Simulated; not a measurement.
# ZnS (F-43m): Li_Zn-H, q = 0

How does the lattice of ZnS (F-43m) respond to Li_Zn-H at charge 0, and which states lie at the filling edge? The model is a cell of 64 host atoms with 1 Li put on a site of the host and 1 H added.

Calculated with an electronic-structure code; plane-wave PAW DFT, PBE; relaxation and single points of a defect supercell.

### 1. The starting structure

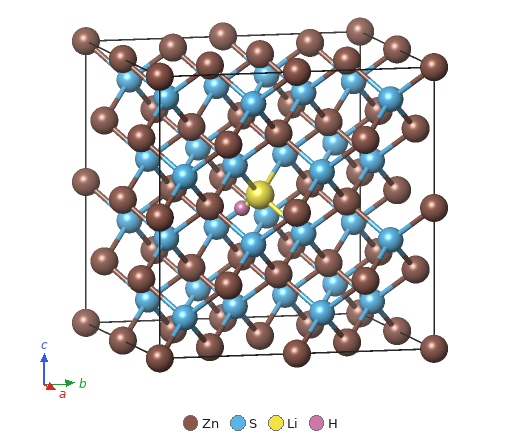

The cell as given, slightly off an axis (zinc brown, sulfur blue, lithium yellow, hydrogen pink). Bonds to atoms that aren't drawn are left out. Some periodic images of atoms are drawn too.

The cell holds 65 atoms: 31 Zn, 32 S, 1 Li and 1 H. Its edges and angles: a = 10.887 Å, b = 10.887 Å, c = 10.887 Å, α = 90.0°, β = 90.0°, γ = 90.0°. It derives from ZnS (space group F-43m). Nearest the centre at fractional (0.500, 0.500, 0.500): Li57 at 0.00 Å, H65 at 0.97 Å, S53 at 2.36 Å, S31 at 2.36 Å, S46 at 2.36 Å, S8 at 2.36 Å, Zn28 at 3.85 Å, Zn50 at 3.85 Å.

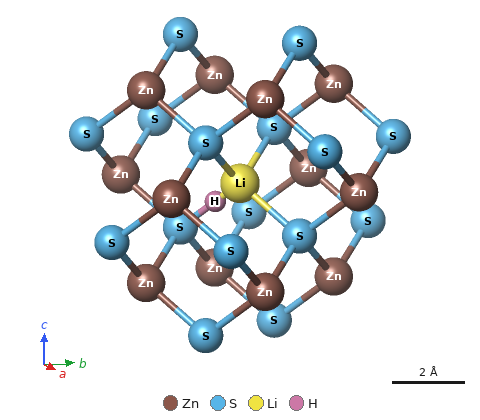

The atoms within 5 Å of the centre.

Screening for the image-charge correction: ε∞ = 5.95, ε0 = 9.38, from a response run on this crystal (DFPT, PBE) at that run's own cell.

The cell's shortest repeat is 10.9 Å.

### 2. Geometry, PBE

Random displacements of about 0.05 Å break the site symmetry at the start, so that the relaxation can reach a distorted minimum if there is one. Forces are taken at the zone centre alone.

File q0.relax_smeared/input.yaml:

```yaml
crystal:
  lattice:
    - [10.88705284, 0.0, 0.0]
    - [0.0, 0.0, -10.88705284]
    - [0.0, 10.88705284, 0.0]
  atoms:
    - { symbol: Zn, position: [0.0, 0.0, 0.0] }
    - { symbol: Zn, position: [0.0, 0.25, 0.25] }
    - { symbol: Zn, position: [0.25, 0.0, 0.25] }
    - { symbol: Zn, position: [0.25, 0.25, 0.0] }
    - { symbol: S, position: [0.125, 0.125, 0.375] }
    - { symbol: S, position: [0.125, 0.375, 0.125] }
    - { symbol: S, position: [0.375, 0.125, 0.125] }
    - { symbol: S, position: [0.375, 0.375, 0.375] }
    - { symbol: Zn, position: [0.0, 0.0, 0.5] }
    - { symbol: Zn, position: [0.0, 0.25, 0.75] }
    - { symbol: Zn, position: [0.25, 0.0, 0.75] }
    - { symbol: Zn, position: [0.25, 0.25, 0.5] }
    - { symbol: S, position: [0.125, 0.125, 0.875] }
    - { symbol: S, position: [0.125, 0.375, 0.625] }
    - { symbol: S, position: [0.375, 0.125, 0.625] }
    - { symbol: S, position: [0.375, 0.375, 0.875] }
    - { symbol: Zn, position: [0.0, 0.5, 0.0] }
    - { symbol: Zn, position: [0.0, 0.75, 0.25] }
    - { symbol: Zn, position: [0.25, 0.5, 0.25] }
    - { symbol: Zn, position: [0.25, 0.75, 0.0] }
    - { symbol: S, position: [0.125, 0.625, 0.375] }
    - { symbol: S, position: [0.125, 0.875, 0.125] }
    - { symbol: S, position: [0.375, 0.625, 0.125] }
    - { symbol: S, position: [0.375, 0.875, 0.375] }
    - { symbol: Zn, position: [0.0, 0.5, 0.5] }
    - { symbol: Zn, position: [0.0, 0.75, 0.75] }
    - { symbol: Zn, position: [0.25, 0.5, 0.75] }
    - { symbol: Zn, position: [0.25, 0.75, 0.5] }
    - { symbol: S, position: [0.125, 0.625, 0.875] }
    - { symbol: S, position: [0.125, 0.875, 0.625] }
    - { symbol: S, position: [0.375, 0.625, 0.625] }
    - { symbol: S, position: [0.375, 0.875, 0.875] }
    - { symbol: Zn, position: [0.5, 0.0, 0.0] }
    - { symbol: Zn, position: [0.5, 0.25, 0.25] }
    - { symbol: Zn, position: [0.75, 0.0, 0.25] }
    - { symbol: Zn, position: [0.75, 0.25, 0.0] }
    - { symbol: S, position: [0.625, 0.125, 0.375] }
    - { symbol: S, position: [0.625, 0.375, 0.125] }
    - { symbol: S, position: [0.875, 0.125, 0.125] }
    - { symbol: S, position: [0.875, 0.375, 0.375] }
    - { symbol: Zn, position: [0.5, 0.0, 0.5] }
    - { symbol: Zn, position: [0.5, 0.25, 0.75] }
    - { symbol: Zn, position: [0.75, 0.0, 0.75] }
    - { symbol: Zn, position: [0.75, 0.25, 0.5] }
    - { symbol: S, position: [0.625, 0.125, 0.875] }
    - { symbol: S, position: [0.625, 0.375, 0.625] }
    - { symbol: S, position: [0.875, 0.125, 0.625] }
    - { symbol: S, position: [0.875, 0.375, 0.875] }
    - { symbol: Zn, position: [0.5, 0.5, 0.0] }
    - { symbol: Zn, position: [0.5, 0.75, 0.25] }
    - { symbol: Zn, position: [0.75, 0.5, 0.25] }
    - { symbol: Zn, position: [0.75, 0.75, 0.0] }
    - { symbol: S, position: [0.625, 0.625, 0.375] }
    - { symbol: S, position: [0.625, 0.875, 0.125] }
    - { symbol: S, position: [0.875, 0.625, 0.125] }
    - { symbol: S, position: [0.875, 0.875, 0.375] }
    - { symbol: Li, position: [0.5, 0.5, 0.5] }
    - { symbol: Zn, position: [0.5, 0.75, 0.75] }
    - { symbol: Zn, position: [0.75, 0.5, 0.75] }
    - { symbol: Zn, position: [0.75, 0.75, 0.5] }
    - { symbol: S, position: [0.625, 0.625, 0.875] }
    - { symbol: S, position: [0.625, 0.875, 0.625] }
    - { symbol: S, position: [0.875, 0.625, 0.625] }
    - { symbol: S, position: [0.875, 0.875, 0.875] }
    - { symbol: H, position: [0.448297, 0.448297, 0.448297] }
  host:
    repeats: [2, 2, 2]
    atoms:
      - { symbol: Zn, position: [0.0, 0.0, 0.0] }
      - { symbol: Zn, position: [0.0, 0.5, 0.5] }
      # ... 6 more atoms of the perfect host
basis:
  ecutwfc: 420
  xc_grid: 2
hamiltonian:
  xc: pbe
kpoints:
  mp_grid: { grid: [1, 1, 1] }
scf:
  occupations: { method: fermi_dirac, width: 0.01 }
  max_iter: 100
output:
  forces: true
  charged_corrections:
    epsilon: 5.95
    static_epsilon: 9.38
    defect_position: [0.5, 0.5, 0.5]
relax:
  f_tol: 0.01
  max_steps: 80
  random_displacement: { amplitude: 0.05, seed: 6418 }
checkpoint:
  write: "../q0.relax_smeared.run"
  compress: false
  write_wavefunctions: true
  write_every: 100000
```

Started as:

```sh
$ dft run input.yaml --threads 4 --pin off --max-ram 7536MiB --backend cpu --events-out ev --progress --plain --runs-dir out
```

Numbers of over 12 decimals in the logs are rounded to 6 here.

Log:

```text
[... repeated set-up lines and file paths are left out, and long positions are rounded to six places ...]
Engine: dft, aarch64-unknown-linux-gnu
Pseudopotentials: kind: paw
Pseudopotential: Zn, paw, valence charge 12, recommended cutoff 420 eV (normal), Zn.paw
Pseudopotential: S, paw, valence charge 6, recommended cutoff 420 eV (normal), S.paw
Pseudopotential: Li, paw, valence charge 3, recommended cutoff 420 eV (normal), Li.paw
Pseudopotential: H, paw, valence charge 1, recommended cutoff 420 eV (normal), H.paw
Functional definition: PBE
  parameter kappa = 0.804
  parameter beta = 0.066725
  exchange = pbe_x(kappa = kappa, mu = beta*pi^2/3)
  correlation = pbe_c(beta = beta)
Crystal: 65 atoms, lattice volume = 1290.420 Å³
Basis set: ecut = 420 eV, 25269 PW (Γ), exchange–correlation on 150×150×150 points (8 copies of the dense FFT grid, shifted against one another)
Bands: 349, of which v1, the nominal top of the filled ones, is band 284 counted from 1 (283 counted from 0)
Symmetry: 1 space group operations
k-points: 1
Non-local potential: Zn, projectors of the file, l = 0: 2, l = 1: 2, l = 2: 3, l = 3: 1
Non-local potential: S, projectors of the file, l = 0: 2, l = 1: 2, l = 2: 2
Non-local potential: Li, projectors of the file, l = 0: 3, l = 1: 2, l = 2: 1
Non-local potential: H, projectors of the file, l = 0: 2, l = 1: 1
PAW form: soft (Blöchl's): semilocal exchange-correlation on the pseudo side does not see the compensation charge
PAW one-centre angular grid: Zn, 590 points (default); XC on 64 Gauss nodes
PAW one-centre angular grid: S, 110 points (default); XC on 64 Gauss nodes
PAW one-centre angular grid: Li, 110 points (default); XC on 64 Gauss nodes
PAW one-centre angular grid: H, 110 points (default); XC on 64 Gauss nodes
Initial density: superposition of atomic densities (neutral atoms: chi_scale 0, normalization atom), corrected by the library's trained network
Initial wavefunctions: pseudopotential atomic-orbital guess
Functional: x = pbe(κ = 0.804, μ = 0.219515), c = pbe(β = 0.066725)
SCF iter   1: F=—  HF=-132022.561183 eV  |F-HF|=—  |Δ(HF+E_count)|=         —  Δρ=4.00e-3  dr2=5.96e-1  ethr=1.77e-3  ⟨swp⟩=6.0  Hψ=1464  notcnv=0  defer=28
preconditioner: auto → Resta (q_TF=auto, 2.380 Å⁻¹)  ε∞=6.3  [insulator: Δε(μ)=1.958 eV  Ē_g=10.635 eV  σ=0.010 eV  W_gap=1.00  n_scr=304 (ndim 8)  ℏωp=24.6 eV  f_vac=0.030  D(μ)=0.00/eV (n_scr^D=0)  ε∞_Penn≈6.3]
SCF iter   2: F=—  HF=-132022.441059 eV  |F-HF|=—  |Δ(HF+E_count)|=   1.20e-1  Δρ=2.11e-3  dr2=1.83e-1  ethr=1.05e-4  ⟨swp⟩=3.0  Hψ=695  notcnv=0  defer=57
SCF iter   3: F=—  HF=-132022.386721 eV  |F-HF|=—  |Δ(HF+E_count)|=   5.43e-2  Δρ=6.45e-4  dr2=1.06e-2  ethr=3.22e-5  ⟨swp⟩=5.0  Hψ=599  notcnv=0  defer=57
SCF iter   4: F=—  HF=-132022.386992 eV  |F-HF|=—  |Δ(HF+E_count)|=   2.72e-4  Δρ=7.90e-4  dr2=5.11e-3  ethr=1.86e-6  ⟨swp⟩=5.0  Hψ=705  notcnv=0  defer=56
SCF iter   5: F=—  HF=-132022.384031 eV  |F-HF|=—  |Δ(HF+E_count)|=   2.96e-3  Δρ=1.58e-4  dr2=3.86e-4  ethr=9.00e-7  ⟨swp⟩=2.0  Hψ=553  notcnv=0  defer=56
SCF iter   6: F=—  HF=-132022.383281 eV  |F-HF|=—  |Δ(HF+E_count)|=   7.50e-4  Δρ=4.01e-5  dr2=3.09e-5  ethr=6.79e-8  ⟨swp⟩=2.0  Hψ=578  notcnv=0  defer=56
SCF iter   7: F=—  HF=-132022.383305 eV  |F-HF|=—  |Δ(HF+E_count)|=   2.42e-5  Δρ=1.78e-5  dr2=4.20e-6  ethr=5.44e-9  ⟨swp⟩=2.0  Hψ=633  notcnv=0  defer=56
SCF iter   8: F=—  HF=-132022.383308 eV  |F-HF|=—  |Δ(HF+E_count)|=   3.10e-6  Δρ=1.86e-5  dr2=2.81e-6  ethr=4.40e-10  ⟨swp⟩=5.0  Hψ=1181  notcnv=0
SCF iter   9: F=-132022.383307 eV  HF=-132022.383307 eV  |F-HF|=1.45e-7  |Δ(HF+E_count)|=   1.31e-6  Δρ=3.10e-6  dr2=2.04e-7  ethr=4.40e-10  ⟨swp⟩=4.0  Hψ=1164  notcnv=0
SCF 1 converged in 9 iterations: F = -132022.383307 eV  dr2 = 2.04e-7
  greatest PAW one-centre occupation: 0.999 electrons in one spin orbital (limit 2), on the Li atom at site 56 (counted from 0), in its partial waves of l = 0
relax step   1: F+E_penalty+E_count = -132022.38330724 eV  Δ(F+E_penalty+E_count) = +0.000e0 eV  max|allowed force component| = 9.402e0 eV/Å  Δτ_max = 0.0000 Å  (9 SCF iters, dr2 threshold 2.50e-6 eV, accepted)
[... the SCF cycles and remarks between the steps are left out from here to the last step ...]
relax step   2: F+E_penalty+E_count = -132025.09897530 eV  Δ(F+E_penalty+E_count) = -2.716e0 eV  max|allowed force component| = 5.033e0 eV/Å  Δτ_max = 0.1420 Å  (6 SCF iters, dr2 threshold 1.00e-4 eV, accepted)
relax step   3: F+E_penalty+E_count = -132026.78079047 eV  Δ(F+E_penalty+E_count) = -1.682e0 eV  max|allowed force component| = 1.832e0 eV/Å  Δτ_max = 0.1809 Å  (6 SCF iters, dr2 threshold 1.00e-4 eV, accepted)
relax step   4: F+E_penalty+E_count = -132027.23094739 eV  Δ(F+E_penalty+E_count) = -4.502e-1 eV  max|allowed force component| = 9.397e-1 eV/Å  Δτ_max = 0.2000 Å  (6 SCF iters, dr2 threshold 1.00e-4 eV, accepted)
relax step   5: F+E_penalty+E_count = -132027.43755621 eV  Δ(F+E_penalty+E_count) = -2.066e-1 eV  max|allowed force component| = 4.546e-1 eV/Å  Δτ_max = 0.1948 Å  (6 SCF iters, dr2 threshold 1.00e-4 eV, accepted)
relax step   6: F+E_penalty+E_count = -132027.50287560 eV  Δ(F+E_penalty+E_count) = -6.532e-2 eV  max|allowed force component| = 1.876e-1 eV/Å  Δτ_max = 0.2000 Å  (6 SCF iters, dr2 threshold 4.84e-5 eV, accepted)
relax step   7: F+E_penalty+E_count = -132027.53703006 eV  Δ(F+E_penalty+E_count) = -3.415e-2 eV  max|allowed force component| = 1.023e-1 eV/Å  Δτ_max = 0.1532 Å  (6 SCF iters, dr2 threshold 6.00e-6 eV, accepted)
relax step   8: F+E_penalty+E_count = -132027.51633681 eV  Δ(F+E_penalty+E_count) = +2.069e-2 eV  max|allowed force component| = 1.483e-1 eV/Å  Δτ_max = 0.2000 Å  (8 SCF iters, dr2 threshold 1.78e-6 eV, rejected (line search))
relax step   9: F+E_penalty+E_count = -132027.55298474 eV  Δ(F+E_penalty+E_count) = -1.595e-2 eV  max|allowed force component| = 9.426e-2 eV/Å  Δτ_max = 0.0997 Å  (9 SCF iters, accepted)
relax step  10: F+E_penalty+E_count = -132027.56147427 eV  Δ(F+E_penalty+E_count) = -8.490e-3 eV  max|allowed force component| = 5.379e-2 eV/Å  Δτ_max = 0.1000 Å  (6 SCF iters, dr2 threshold 2.64e-6 eV, accepted)
relax step  11: F+E_penalty+E_count = -132027.56440985 eV  Δ(F+E_penalty+E_count) = -2.936e-3 eV  max|allowed force component| = 7.592e-3 eV/Å  Δτ_max = 0.0787 Å  (6 SCF iters, dr2 threshold 9.42e-7 eV, accepted)
relax step  12: F+E_penalty+E_count = -132027.56441004 eV  Δ(F+E_penalty+E_count) = -1.913e-7 eV  max|allowed force component| = 7.680e-3 eV/Å  Δτ_max = 0.0000 Å  (3 SCF iters, accepted)
relax step  13: F+E_penalty+E_count = -132027.56465012 eV  Δ(F+E_penalty+E_count) = -2.401e-4 eV  max|allowed force component| = 2.008e-2 eV/Å  Δτ_max = 0.0392 Å  (7 SCF iters, accepted)
relax step  14: F+E_penalty+E_count = -132027.56470818 eV  Δ(F+E_penalty+E_count) = -5.806e-5 eV  max|allowed force component| = 3.887e-3 eV/Å  Δτ_max = 0.0095 Å  (5 SCF iters, dr2 threshold 4.03e-7 eV, accepted)
iter 1 solved again at ethr=1.73e-11 eV; its pass at ethr=3.10e-3 eV (dr2=9.81e-8 eV) is discarded
SCF iter   1: F=—  HF=-132027.564108 eV  |F-HF|=—  |Δ(HF+E_count)|=         —  Δρ=2.30e-6  dr2=9.82e-8  ethr=1.73e-11  ⟨swp⟩=1.0  Hψ=971  notcnv=0  defer=34
SCF iter   2: F=—  HF=-132027.564708 eV  |F-HF|=—  |Δ(HF+E_count)|=   6.00e-4  Δρ=1.38e-6  dr2=4.76e-8  ethr=1.73e-11  ⟨swp⟩=4.0  Hψ=1204  notcnv=0
SCF iter   3: F=-132027.564708 eV  HF=-132027.564708 eV  |F-HF|=9.26e-9  |Δ(HF+E_count)|=   1.53e-8  Δρ=8.64e-7  dr2=2.14e-8  ethr=8.38e-12  ⟨swp⟩=2.0  Hψ=928  notcnv=0
SCF 15 converged in 3 iterations: F = -132027.564708 eV  dr2 = 2.14e-8
relax step  15: F+E_penalty+E_count = -132027.56470820 eV  Δ(F+E_penalty+E_count) = -2.253e-8 eV  max|allowed force component| = 3.884e-3 eV/Å  Δτ_max = 0.0000 Å  (3 SCF iters, accepted)
NSCF: frozen V_eff on 1 k-points
the band table was solved once a step of the walk had ended and its energy, with any forces and stress, was formed, with the checks that follow a solve (1277 applications of the Hamiltonian). They found nothing against the state; [...]
SCF converged after 3 iterations
Free energy (F): -132027.564708 eV
Harris-Foulkes:  -132027.564708 eV  (|F-HF|=9.26e-9)
Internal energy: -132027.564708 eV  (E = F + TS)
E sigma→0 (E₀):  -132027.564708 eV
Fermi energy:    6.469012 eV
--- Per-component energies (eV) ---
  E_band       = -82.605167
  E_kinetic    = 7527.558570
  E_local      = -64809.275520  (includes V_loc(G=0)·N_el)
  E_nonlocal   = 19928.065930
  E_hartree    = 27105.280838
  E_xc         = -7378.132341
  E_vxc        = -4432.067506  (∫ρ·V_xc dr)
  E_paw        = -75915.755526  (= ΣΔE_a)
  E_vpaw       = -12507.435093  (= ΣTr[D̂ρ^β])
  E_aug_tail   = -0.012052  (compensation charges beyond the density's cutoff)
  E_ewald      = -38485.294607
  E_smearing   = -0.000000  (= −TS)
  E_closure    = 0.000000  (closes the sum)
  Σ components = -132027.564708   (vs F -132027.564708, Δ=0.00e0)
--- Forces (eV/Å), atoms counted from 1 ---
  atom   1  Zn    -0.00025100     0.00056173    -0.00025905
  atom   2  Zn     0.00129995    -0.00039397     0.00016816
  [... 5 atoms left out ...]
  atom   8  S     -0.00388359    -0.00364243     0.00069313
  [... 3 atoms left out ...]
  atom  12  Zn     0.00056886     0.00029900    -0.00041298
  [... 6 atoms left out ...]
  atom  19  Zn    -0.00005781    -0.00052089     0.00227103
  [... 11 atoms left out ...]
  atom  31  S      0.00187060     0.00027823    -0.00049540
  [... 2 atoms left out ...]
  atom  34  Zn    -0.00057744    -0.00064831     0.00032936
  [... 9 atoms left out ...]
  atom  44  Zn     0.00008769    -0.00053465     0.00010564
  [... 1 atom left out ...]
  atom  46  S      0.00039066     0.00083343    -0.00076327
  [... 6 atoms left out ...]
  atom  53  S     -0.00056915     0.00026058    -0.00016621
  [... 3 atoms left out ...]
  atom  57  Li    -0.00016079     0.00141479     0.00029453
  [... 7 atoms left out ...]
  atom  65  H     -0.00179569    -0.00122046     0.00262106
  max |Σ_I F_I| component: 4.50e-5 eV/Å
--- Band table (eV) ---
  k-point 0: bands = ["-38.9863", "-8.0590", "-7.4969", "-7.0344", [... 341 left out ...] "12.1422", "12.2764", "12.2766", "12.3307"]
--- Relaxed structure (15 steps of the walk, 14 accepted, 0 SCFs on fresh bases) ---
  F+E_penalty+E_count = -132027.56470820 eV   max|allowed force component| = 3.884e-3 eV/Å
  atoms:
    - { symbol: Zn, position: [-0.000330, -0.000464, -0.000492] }
    - { symbol: Zn, position: [-0.001335, 0.250109, 0.250078] }
    [... 5 atoms left out ...]
    - { symbol: S, position: [0.359483, 0.359295, 0.359308] }
    [... 3 atoms left out ...]
    - { symbol: Zn, position: [0.242304, 0.242141, 0.507795] }
    [... 6 atoms left out ...]
    - { symbol: Zn, position: [0.242346, 0.507869, 0.242176] }
    [... 11 atoms left out ...]
    - { symbol: S, position: [0.370920, 0.627818, 0.627798] }
    [... 2 atoms left out ...]
    - { symbol: Zn, position: [0.507950, 0.242149, 0.242146] }
    [... 9 atoms left out ...]
    - { symbol: Zn, position: [0.751047, 0.251149, 0.502274] }
    [... 1 atom left out ...]
    - { symbol: S, position: [0.627944, 0.370826, 0.627784] }
    [... 6 atoms left out ...]
    - { symbol: S, position: [0.627983, 0.627845, 0.370774] }
    [... 3 atoms left out ...]
    - { symbol: Li, position: [0.550270, 0.550174, 0.550079] }
    [... 7 atoms left out ...]
    - { symbol: H, position: [0.431108, 0.430882, 0.430851] }
```

It took 2.2 min on 4 threads of Arm Neoverse V2, shared host; peak memory 1.6 GiB.

Relaxation path:

```csv
step,energy less that of the first step (eV),largest force component (eV/Å)
1,0.0000,9.4021
2,-2.7157,5.0325
3,-4.3975,1.8320
4,-4.8476,0.9397
5,-5.0542,0.4546
6,-5.1196,0.1877
7,-5.1537,0.1023
8,-5.1330,0.1483
9,-5.1697,0.0943
10,-5.1782,0.0538
11,-5.1811,0.0076
12,-5.1811,0.0077
13,-5.1813,0.0201
14,-5.1814,0.0039
15,-5.1814,0.0039
```

Relaxation step 8 was tried and not accepted.

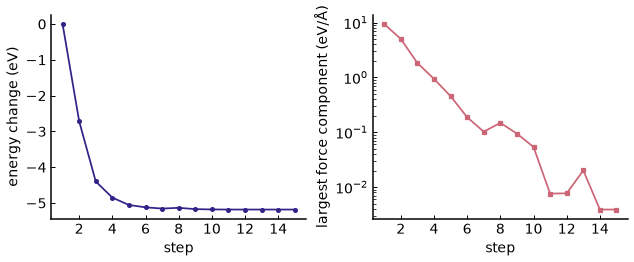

Energy and largest force along the relaxation.

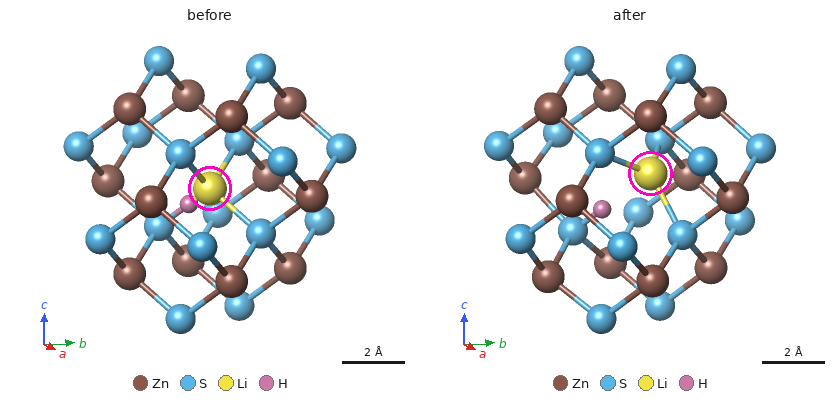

Before and after: the atoms that start within 5 Å of the centre. Li57, which moves most, is ringed if it is among them.

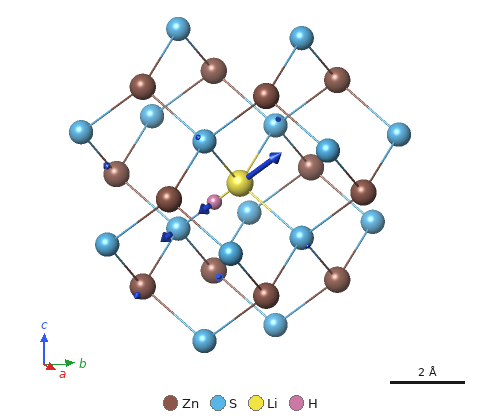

Displacements in the relaxation from the typed sites near the centre, exaggerated, the mean shift taken out; the longest in the cell stands for 0.94 Å.

The atoms that moved most (Å, from the sites as typed, ahead of the random displacement, the mean shift of all atoms taken out):

```csv
atom,dx,dy,dz,length
Li57,0.544,0.544,-0.545,0.943
H65,-0.190,-0.191,0.191,0.331
S8,-0.172,-0.172,0.173,0.299
Zn12,-0.087,0.083,0.087,0.149
Zn34,0.083,-0.087,0.087,0.149
Zn19,-0.086,-0.087,-0.084,0.148
S53,0.029,-0.047,-0.029,0.063
S31,-0.048,0.029,-0.029,0.063
```

The largest force component ends at 0.0039 eV/Å, within the tolerance of 0.01 eV/Å. The energy fell by 5.18 eV, counted from the randomly displaced start.

The atoms nearest to the centre after the run:

```csv
atom,distance (Å)
Li57,0.946
H65,1.302
S31,2.418
S46,2.419
S53,2.420
S8,2.652
Zn27,3.846
Zn28,3.847
Zn42,3.847
Zn50,3.848
Zn44,3.848
Zn51,3.849
Zn58,3.868
Zn59,3.869
Zn60,3.869
```

Neighbours of the added atoms: H65: S8 1.35, Li57 2.25, Zn34 3.02 Å.

(Part 1 of 2 ends here.)

[Logs are printed without paths, hosts, clocks, repeated set-up lines and the standing remarks that a program may print on its own settings, such as how far it seeks lower states.]

[Hosts, paths, dates, database ids (printed as entryN), source tags and the programs' standing remarks are cut or masked in the printed files.]

[A defect's name tells the site on which it was built; relaxed atoms can leave that site.]

[For some hosts the program warned that the k-mesh of the response run may be too coarse for force constants and the static dielectric constant; such warnings are not shown here.]
